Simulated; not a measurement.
# How the atoms sit in LiCr₄InS₈

LiCr₄InS₈ in the tetragonal space group I4̄m2, with a = 7.025 Å and c = 9.583 Å. The picture shows the structure after relaxing cell and atoms with LDA.

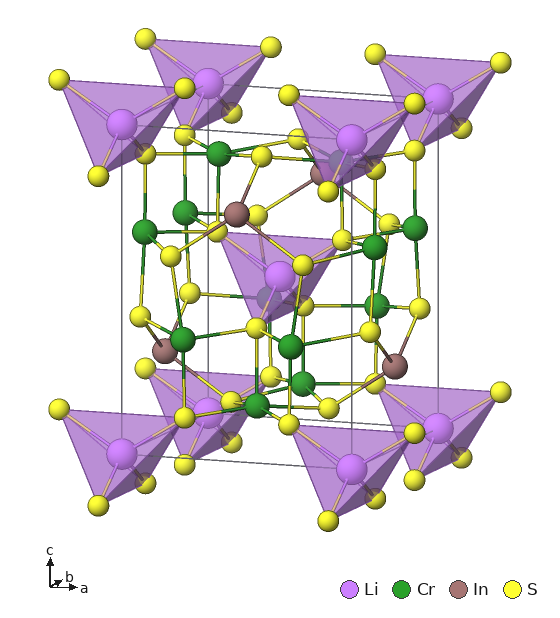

The Li atoms sit inside the shaded polyhedra. The frame is the conventional cell. Atoms beyond the cell are drawn where they complete the neighbours of those inside.

Each Li has four S neighbours, 2.25 Å away, at the corners of a distorted tetrahedron. Each Cr has six S neighbours, three at 2.27–2.30 Å and three at 2.41–2.43 Å, at the corners of a distorted octahedron. Each In has four S neighbours, 2.43 Å away, at the corners of a tetrahedron. No two LiS₄ tetrahedra have an atom in common. The CrS₆ octahedra share edges with one another. Taken together, the bonds run through the whole crystal in three dimensions.

With 2 formula units in a cell of 473.0 Å³ the density is 4.12 g/cm³. The structure is taken as given: this run doesn't tell whether it is the form that the compound takes at room conditions.

Measured cost: 5.8 min on 8 threads of Intel Xeon at 2.70GHz, shared host (cell relaxation, LDA, spin-polarised, LiCr4InS8, 14 atoms, k-mesh 6×6×6, cutoff 420 eV).
